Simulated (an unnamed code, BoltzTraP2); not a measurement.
# Band extrema and thermoelectric coefficients of SnO2 (Cassiterite)

Aim: where do the bands of SnO2 (Cassiterite) have their extrema, how heavy are electrons and holes, and what Seebeck coefficient follows?

Method: DFT LDA, scalar-relativistic, plane waves, PAW, in the unnamed code.

**What experiment says.**

For SnO2, rutile (undoped SnO2, value from earlier experiment), “Tunable Transparent Conductors Based on SnO2: Theoretical and Experimental Studies of Codoping” (2024, pmc:11656248) quotes earlier work: band gap (band gap of undoped SnO2, quoted experimental value) about 3.6 eV [Literature value quoted in passing in the theory part as a benchmark; sample form …].

**1. Starting point**

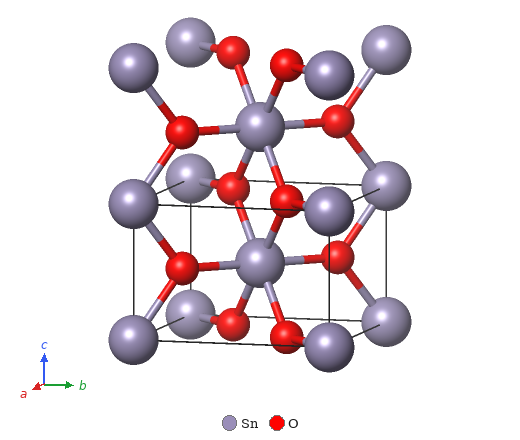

Start, viewed slightly off an axis; tin purple, oxygen red. 1×1×2 cells are drawn. Some periodic images of atoms are drawn too.

Structure file:

```cif
data_structure
_symmetry_space_group_name_H-M 'P 1'
_symmetry_Int_Tables_number 1
_cell_length_a 4.7380
_cell_length_b 4.7380
_cell_length_c 3.1865
_cell_angle_alpha 90.000
_cell_angle_beta 90.000
_cell_angle_gamma 90.000
_cell_volume 71.53
loop_
_atom_site_label
_atom_site_type_symbol
_atom_site_fract_x
_atom_site_fract_y
_atom_site_fract_z
_atom_site_occupancy
Sn1 Sn 0.00000 0.00000 0.00000 1
Sn2 Sn 0.50000 0.50000 0.50000 1
O3 O 0.30710 0.30710 0.00000 1
O4 O 0.19290 0.80710 0.50000 1
O5 O 0.69290 0.69290 0.00000 1
O6 O 0.80710 0.19290 0.50000 1
```

**2. A first look on a coarse mesh**

A coarse mesh with broad smearing shows cheaply whether there is a gap and how far the cell is from rest. The later settings follow from it.

input.yaml reads:

```yaml
crystal:
  lattice:
    - [4.738, 0.0, 0.0]
    - [0.0, 4.738, 0.0]
    - [0.0, 0.0, 3.1865]
  atoms:
    - { symbol: Sn, position: [0.0, 0.0, 0.0] }
    - { symbol: Sn, position: [0.5, 0.5, 0.5] }
    - { symbol: O, position: [0.3071, 0.3071, 0.0] }
    - { symbol: O, position: [0.1929, 0.8071, 0.5] }
    - { symbol: O, position: [0.6929, 0.6929, 0.0] }
    - { symbol: O, position: [0.8071, 0.1929, 0.5] }
kpoints:
  mp_grid: { grid: [4, 4, 6] }
hamiltonian:
  xc: lda
scf:
  occupations: { method: gaussian, width: 0.05 }
output:
  forces: true
  stress: true
  eigenvalues: true
```

Started as:

```console
$ dft run input.yaml --threads 4 --pin off --max-ram 9216MiB --backend cpu --events-out ev --progress --plain --runs-dir out
```

Numbers of over 12 decimals in the logs are rounded to 6 here.

What it wrote:

```text
Engine: dft, aarch64-unknown-linux-gnu
Pseudopotentials: kind: paw
Pseudopotential: Sn, paw, valence charge 14, recommended cutoff 420 eV (normal), Sn.paw
Pseudopotential: O, paw, valence charge 6, recommended cutoff 420 eV (normal), O.paw
Functional definition: SPW92
  exchange = slater_x
  correlation = pw_c
Crystal: 6 atoms, lattice volume = 71.533 Å³
Basis set: ecut = 420 eV, 1411 PW (Γ)
Bands: 32, of which v1, the nominal top of the filled ones, is band 26 counted from 1 (25 counted from 0)
Symmetry: 16 space group operations
Space group: P42/mnm (ITA 136), of the structure as read, at distance tolerance 4.2e-5 Å
k-points: 24 of 96
Non-local potential: Sn, projectors of the file, l = 0: 2, l = 1: 2, l = 2: 2, l = 3: 2
Non-local potential: O, projectors of the file, l = 0: 2, l = 1: 2, l = 2: 1
PAW form: soft (Blöchl's): semilocal exchange-correlation on the pseudo side does not see the compensation charge
PAW frozen core: Sn, regenerated for the run's functional, and the local potential with it (the file was generated under x = pbe(κ = 0.804, μ = 0.219515), c = pbe(β = 0.066725))
PAW frozen core: O, regenerated for the run's functional, and the local potential with it (the file was generated under x = pbe(κ = 0.804, μ = 0.219515), c = pbe(β = 0.066725))
PAW one-centre angular grid: Sn, 590 points (default); XC on 64 Gauss nodes
PAW one-centre angular grid: O, 110 points (default); XC on 64 Gauss nodes
Initial density: superposition of atomic densities (neutral atoms: chi_scale 0, normalization atom), corrected by the library's trained network
Initial wavefunctions: pseudopotential atomic-orbital guess
Functional: x = slater, c = lda
SCF iter   1: F=—  HF=-13980.421636 eV  |F-HF|=—  |Δ(HF+E_count)|=         —  Δρ=1.88e-2  dr2=2.10e-1  ethr=1.77e-3  ⟨swp⟩=5.9  Hψ=3341  notcnv=0  defer=2
preconditioner: auto → Resta (q_TF=auto, 2.587 Å⁻¹)  ε∞=3.7  [insulator: Δε(μ)=0.964 eV  Ē_g=19.406 eV  σ=0.050 eV  W_gap=1.00  n_scr=18 (ndim 8)  ℏωp=31.7 eV  f_vac=0.027  D(μ)=0.00/eV (n_scr^D=0)  ε∞_Penn≈3.7]
SCF iter   2: F=—  HF=-13980.360468 eV  |F-HF|=—  |Δ(HF+E_count)|=   6.12e-2  Δρ=4.90e-3  dr2=6.80e-3  ethr=4.04e-4  ⟨swp⟩=2.3  Hψ=1322  notcnv=0  defer=42
SCF iter   3: F=—  HF=-13980.358105 eV  |F-HF|=—  |Δ(HF+E_count)|=   2.36e-3  Δρ=2.10e-3  dr2=1.69e-3  ethr=1.31e-5  ⟨swp⟩=2.5  Hψ=1283  notcnv=0  defer=18
automatic band count: iteration 3 solves 31 bands in place of 32: the levels show a gap, and the empty bands left out lie too high to hold charge; the band table lists the bands solved (type scf.n_extra_bands for more)
SCF iter   4: F=—  HF=-13980.357559 eV  |F-HF|=—  |Δ(HF+E_count)|=   5.46e-4  Δρ=3.70e-4  dr2=7.14e-5  ethr=3.26e-6  ⟨swp⟩=2.0  Hψ=1313  notcnv=0  defer=18
SCF iter   5: F=—  HF=-13980.357555 eV  |F-HF|=—  |Δ(HF+E_count)|=   3.59e-6  Δρ=7.69e-5  dr2=3.02e-6  ethr=1.37e-7  ⟨swp⟩=1.5  Hψ=824  notcnv=0  defer=18
SCF iter   6: F=-13980.357556 eV  HF=-13980.357556 eV  |F-HF|=4.54e-8  |Δ(HF+E_count)|=   8.15e-7  Δρ=1.20e-5  dr2=9.57e-8  ethr=1.92e-10  ⟨swp⟩=7.8  Hψ=3819  notcnv=0
SCF 1 converged in 6 iterations: F = -13980.357556 eV  dr2 = 9.57e-8
  greatest PAW one-centre occupation: 0.998 electrons in one spin orbital (limit 2), on the Sn atom at site 1 (counted from 0), in its partial waves of l = 2
SCF converged after 6 iterations
Free energy (F): -13980.357556 eV
Harris-Foulkes:  -13980.357556 eV  (|F-HF|=4.54e-8)
Internal energy: -13980.357556 eV  (E = F + TS)
E sigma→0 (E₀):  -13980.357556 eV
Fermi energy:    9.726940 eV
--- Per-component energies (eV) ---
  E_band       = -131.414441
  E_kinetic    = 1081.119421
  E_local      = -2867.979282  (includes V_loc(G=0)·N_el)
  E_nonlocal   = 150.979428
  E_hartree    = 1481.723052
  E_xc         = -1041.950949
  E_vxc        = -564.363243  (∫ρ·V_xc dr)
  E_paw        = -8602.645117  (= ΣΔE_a)
  E_vpaw       = -894.646487  (= ΣTr[D̂ρ^β])
  E_aug_tail   = 0.010187  (compensation charges beyond the density's cutoff)
  E_ewald      = -4182.851779
  E_core_change = 1.237482  (= ΣΔE_core)
  E_smearing   = -0.000000  (= −TS)
  E_closure    = 0.000000  (closes the sum)
  Σ components = -13980.357556   (vs F -13980.357556, Δ=0.00e0)
--- Forces (eV/Å), atoms counted from 1 ---
  atom   1  Sn     0.00000000     0.00000000     0.00000000
  atom   2  Sn    -0.00000000    -0.00000000    -0.00000000
  atom   3  O     -0.10917097    -0.10917097     0.00000000
  atom   4  O      0.10917097    -0.10917097    -0.00000000
  atom   5  O      0.10917097     0.10917097    -0.00000000
  atom   6  O     -0.10917097     0.10917097     0.00000000
  max |Σ_I F_I| component: 5.55e-17 eV/Å
--- Stress (GPa, compression-positive) ---
       -1.097913       0.000000       0.000000
        0.000000      -1.097913       0.000000
        0.000000       0.000000      -0.068253
  P = ⅓ Tr σ = -0.7547 GPa (-7.547 kbar)
--- Band table (eV; the first three rows and the last of 24) ---
  k-point 0: bands = [... 22 lower, 7.9026, 8.3624, 8.3624, 9.1601, 10.2938, 15.0670, 15.2711, 15.2711, ... 1 higher]
  k-point 1: bands = [... 22 lower, 6.9620, 8.3850, 8.3850, 8.9235, 11.7933, 15.5788, 16.3621, 16.3621, ... 1 higher]
  k-point 2: bands = [... 22 lower, 6.6883, 8.1502, 8.1502, 8.2877, 13.8186, 15.8896, 17.7308, 18.3356, ... 1 higher]
  k-point 23: bands = [... 22 lower, 8.1647, 8.1647, 8.3145, 8.3145, 13.8710, 13.8710, 17.7629, 17.7629, ... 1 higher]
```

Run time: 0.93 s. Hardware: 4 threads of Arm Neoverse V2, shared host; peak memory 0.37 GiB; 3 s of CPU time.

The column dr2 measures how far the density is from self-consistency, as an energy; F and HF (Harris–Foulkes) agree once it is small.

A gap read on the k-mesh alone can miss the band edges.

Numbers from this step:

```yaml
free_energy: -13980.3576 eV
pressure: -0.7547 GPa
energy_per_atom: -2330.0596 eV
volume_per_atom: 11.92 Å³
vbm_k: 0, 0, 0
cbm_k: 0, 0, 0
gap_on_the_ground_state_mesh: 1.134 eV
direct_gap_on_the_ground_state_mesh: 1.134 eV
```

Force by atom:

```csv
atom,x (eV/Å),y (eV/Å),z (eV/Å),size
Sn1,0.000,0.000,0.000,0.000
Sn2,0.000,0.000,0.000,0.000
O3,-0.109,-0.109,0.000,0.154
O4,0.109,-0.109,0.000,0.154
O5,0.109,0.109,0.000,0.154
O6,-0.109,0.109,0.000,0.154
```

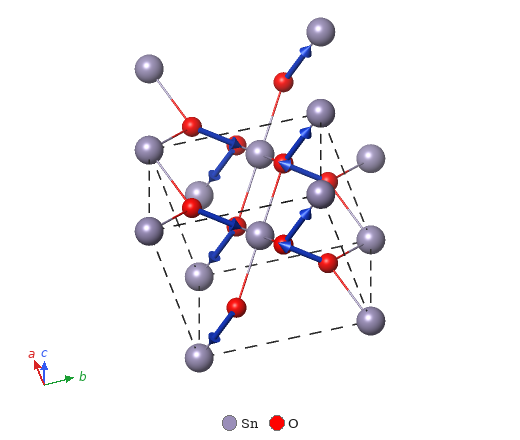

Force as arrows, the longest 0.154 eV/Å. 1×1×2 cells are drawn. Some periodic images of atoms are drawn too.

The cell starts near rest (-0.8 GPa), and the mesh shows a gap of 1.13 eV.

**3. Run at the given cell**

The cell keeps its given size, so that the results do not carry the functional's error in volume. The ions relax in it.

input.yaml, the sections that differ from step 2:

```yaml
kpoints:
  mp_grid: { grid: [6, 6, 8] }
scf:
  occupations: { method: gaussian, width: 0.02 }
output:
  forces: true
  stress: true
  eigenvalues: true
  populations: true
  write_density: true
  write_potential: true
  elf: true
  volumetric_format: npy
relax:
  adjacent_minimum: "off"
  f_tol: 0.001
  max_steps: 60
# crystal, hamiltonian: as in step 2
```

What it wrote:

```text
Warning: output.stress: scf.convergence.dr2_threshold = 1e-9 eV (the default of a walk held to its f_tol) is looser than the 6e-10 eV advised for a printed stress (1e-10 eV for each atom of the cell: 6). What an SCF threshold leaves in a stress goes as its square root, and in the free energy as the threshold itself, and one threshold admits the most on a small cell: [figures from the program's tests cut] Every solve  [...]
[...]
Crystal: 6 atoms, lattice volume = 71.533 Å³
Basis set: ecut = 420 eV, 1411 PW (Γ)
Bands: 32, of which v1, the nominal top of the filled ones, is band 26 counted from 1 (25 counted from 0)
Symmetry: 16 space group operations
[...]
k-points: 50 of 288
[...]
SCF iter   1: F=—  HF=-13980.423550 eV  |F-HF|=—  |Δ(HF+E_count)|=         —  Δρ=1.88e-2  dr2=2.11e-1  ethr=1.77e-3  ⟨swp⟩=6.4  Hψ=7125  notcnv=0
[...]
SCF iter   6: F=-13980.359096 eV  HF=-13980.359096 eV  |F-HF|=2.13e-8  |Δ(HF+E_count)|=   7.53e-7  Δρ=7.78e-6  dr2=6.18e-8  ethr=1.92e-10  ⟨swp⟩=12.8  Hψ=12486  notcnv=0
SCF 1 converged in 6 iterations: F = -13980.359096 eV  dr2 = 6.18e-8
[...]
relax step   1: F+E_penalty+E_count = -13980.35909563 eV  Δ(F+E_penalty+E_count) = +0.000e0 eV  max|allowed force component| = 1.096e-1 eV/Å  Δτ_max = 0.0000 Å  (6 SCF iters, dr2 threshold 1.00e-7 eV, accepted)
[...]
iter 1 solved again at ethr=3.76e-7 eV; its pass at ethr=3.10e-3 eV (dr2=1.96e-4 eV) is discarded
[...]
SCF iter   4: F=-13980.361002 eV  HF=-13980.361002 eV  |F-HF|=6.06e-8  |Δ(HF+E_count)|=   3.60e-7  Δρ=2.13e-5  dr2=1.75e-7  ethr=1.44e-9  ⟨swp⟩=14.4  Hψ=13082  notcnv=0
SCF 2 converged in 4 iterations: F = -13980.361002 eV  dr2 = 1.75e-7
[...]
relax step   2: F+E_penalty+E_count = -13980.36100166 eV  Δ(F+E_penalty+E_count) = -1.906e-3 eV  max|allowed force component| = 3.380e-2 eV/Å  Δτ_max = 0.0047 Å  (4 SCF iters, dr2 threshold 7.50e-7 eV, accepted)
SCF iter   1: F=—  HF=-13980.361217 eV  |F-HF|=—  |Δ(HF+E_count)|=         —  Δρ=3.39e-4  dr2=3.87e-5  ethr=7.65e-7  ⟨swp⟩=2.0  Hψ=3811  notcnv=0  defer=91
[...]
SCF iter   4: F=-13980.361204 eV  HF=-13980.361204 eV  |F-HF|=9.04e-9  |Δ(HF+E_count)|=   6.38e-8  Δρ=9.26e-6  dr2=3.32e-8  ethr=1.37e-10  ⟨swp⟩=13.4  Hψ=11927  notcnv=0
SCF 3 converged in 4 iterations: F = -13980.361204 eV  dr2 = 3.32e-8
relax step   3: F+E_penalty+E_count = -13980.36120391 eV  Δ(F+E_penalty+E_count) = -2.023e-4 eV  max|allowed force component| = 2.649e-4 eV/Å  Δτ_max = 0.0021 Å  (4 SCF iters, dr2 threshold 7.14e-8 eV, accepted)
[...]
SCF iter   4: F=-13980.361204 eV  HF=-13980.361204 eV  |F-HF|=3.82e-11  |Δ(HF+E_count)|=  3.38e-10  Δρ=4.07e-7  dr2=1.19e-10  ethr=1.92e-12  ⟨swp⟩=7.2  Hψ=8356  notcnv=0
SCF 4 converged in 4 iterations: F = -13980.361204 eV  dr2 = 1.19e-10
relax step   4: F+E_penalty+E_count = -13980.36120392 eV  Δ(F+E_penalty+E_count) = -5.184e-9 eV  max|allowed force component| = 2.841e-4 eV/Å  Δτ_max = 0.0000 Å  (4 SCF iters, accepted)
SCF converged after 4 iterations
Free energy (F): -13980.361204 eV
[...]
Internal energy: -13980.361204 eV  (E = F + TS)
E sigma→0 (E₀):  -13980.361204 eV
Fermi energy:    9.719519 eV
[...]
--- Forces (eV/Å), atoms counted from 1 ---
  atom   1  Sn     0.00000000    -0.00000000     0.00000000
  atom   2  Sn    -0.00000000    -0.00000000    -0.00000000
  atom   3  O     -0.00028410    -0.00028410     0.00000000
  atom   4  O      0.00028410    -0.00028410    -0.00000000
  atom   5  O      0.00028410     0.00028410    -0.00000000
  atom   6  O     -0.00028410     0.00028410     0.00000000
  max |Σ_I F_I| component: 1.73e-18 eV/Å
--- Stress (GPa, compression-positive) ---
       -1.213253       0.000000       0.000000
        0.000000      -1.213253       0.000000
        0.000000       0.000000      -0.483599
  P = ⅓ Tr σ = -0.9700 GPa (-9.700 kbar)
--- Band table (eV; the first three rows and the last of 50) ---
  k-point 0: bands = [... 22 lower, 7.8988, 8.3612, 8.3612, 9.1634, 10.2756, 15.1035, 15.2598, 15.2598, ... 2 higher]
  k-point 1: bands = [... 22 lower, 7.3100, 8.3962, 8.3962, 9.0284, 11.2440, 15.4217, 15.9163, 15.9163, ... 2 higher]
  k-point 2: bands = [... 22 lower, 6.6107, 8.2964, 8.2964, 8.6465, 12.8363, 15.8844, 17.3494, 17.3494, ... 2 higher]
  k-point 49: bands = [... 22 lower, 8.1789, 8.1789, 8.3162, 8.3162, 13.8125, 13.8125, 17.7966, 17.7966, ... 2 higher]
--- Relaxed structure (4 steps of the walk, 4 accepted, 0 SCFs on fresh bases) ---
  F+E_penalty+E_count = -13980.36120392 eV   max|allowed force component| = 2.841e-4 eV/Å
  atoms:
    - { symbol: Sn, position: [0, 0, 0] }
    - { symbol: Sn, position: [0.500000, 0.500000, 0.5] }
    - { symbol: O, position: [0.306085, 0.306085, 0] }
    - { symbol: O, position: [0.193915, 0.806085, 0.5] }
    - { symbol: O, position: [0.693915, 0.693915, 0] }
    - { symbol: O, position: [0.806085, 0.193915, 0.5] }
--- Löwdin populations: 6 sites ---
  site symbol       q [e]
     0     Sn     12.3124
     1     Sn     12.3124
     2      O      6.7760
     3      O      6.7760
     4      O      6.7760
     5      O      6.7760
  spilling = 0.005219 (of n_electrons = 52.000000)
```

Run time: 5.7 s. Hardware: 4 threads; peak memory 0.44 GiB; 21 s of CPU time.

Step by step:

```csv
step,energy less that of the first step (eV),largest force component (eV/Å)
1,0.0000,0.1096
2,-0.0019,0.0338
3,-0.0021,0.0003
4,-0.0021,0.0003
```

The run keeps the 16 symmetry operations that it works with, so distortions that break them were not tested.

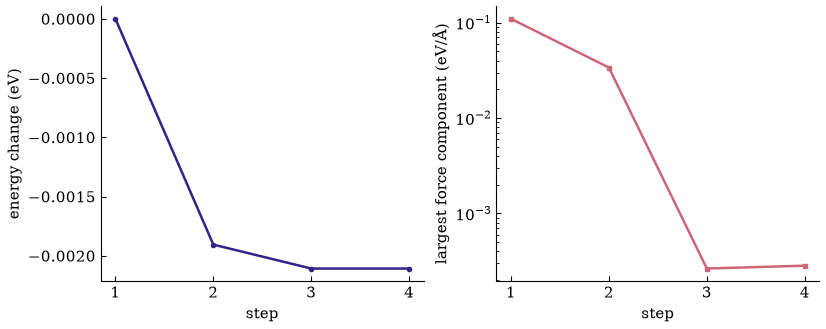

Energy and largest force along the relaxation.

The relaxed structure:

```xyz
6
Lattice="4.7380 0.0000 0.0000 0.0000 4.7380 0.0000 0.0000 0.0000 3.1865" Properties=species:S:1:pos:R:3 pbc="T T T"
Sn    0.0000    0.0000    0.0000
Sn    2.3690    2.3690    1.5933
O     1.4502    1.4502    0.0000
O     0.9188    3.8192    1.5933
O     3.2878    3.2878    0.0000
O     3.8192    0.9188    1.5933
```

This step gave:

```
free energy                         : -13980.3612 eV
pressure                            : -0.9700 GPa
energy per atom                     : -2330.0602 eV
gap on the ground-state mesh        : 1.112 eV
direct gap on the ground-state mesh : 1.112 eV
```

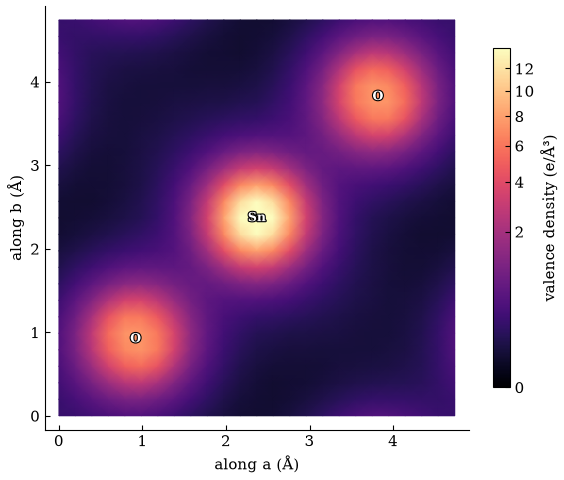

Valence density in the ab plane at fractional z = 0.000, with atoms of Sn and O within 0.2 Å of it. It is the smooth field of the valence electrons, not physical close to the nuclei. The map starts off the cell's origin, so that atoms lie inside it. The colour scale is stretched toward low values.

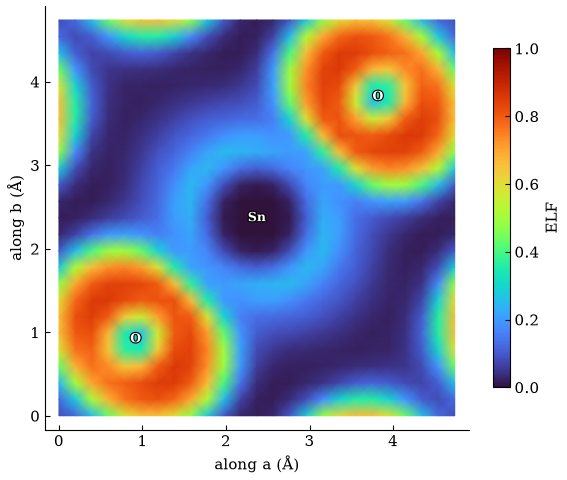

ELF in the ab plane at fractional z = 0.000, with atoms of Sn and O within 0.2 Å of it. It is the smooth field of the valence electrons, not physical close to the nuclei. The map starts off the cell's origin, so that atoms lie inside it.

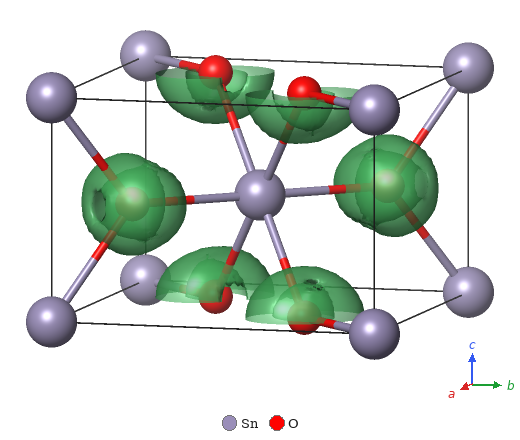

Surface of ELF = 0.78.

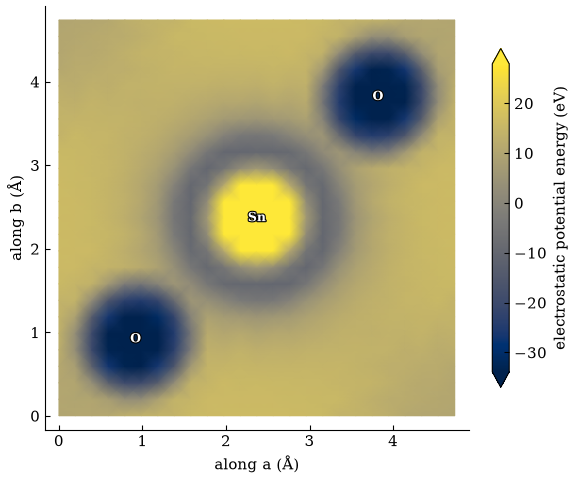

Electrostatic potential energy in the ab plane at fractional z = 0.000, with atoms of Sn and O within 0.2 Å of it. With pseudopotentials it is smooth inside the atoms' cores, unlike the true potential. The map starts off the cell's origin, so that atoms lie inside it.

First to last step the energy falls by 0.002 eV; the largest move, 0.007 Å, is that of O3 and 3 other atoms alike.

(Part 1 of 4 ends here.)

[Launcher and loader lines and one remark on files are left out of these logs.]

[Logs are printed without paths, hosts, clocks, repeated set-up lines and the standing remarks that a program may print on its own settings, such as how far it seeks lower states.]

[Hosts, paths, dates, database ids (printed as entryN), source tags and the programs' standing remarks are cut or masked in the printed files.]
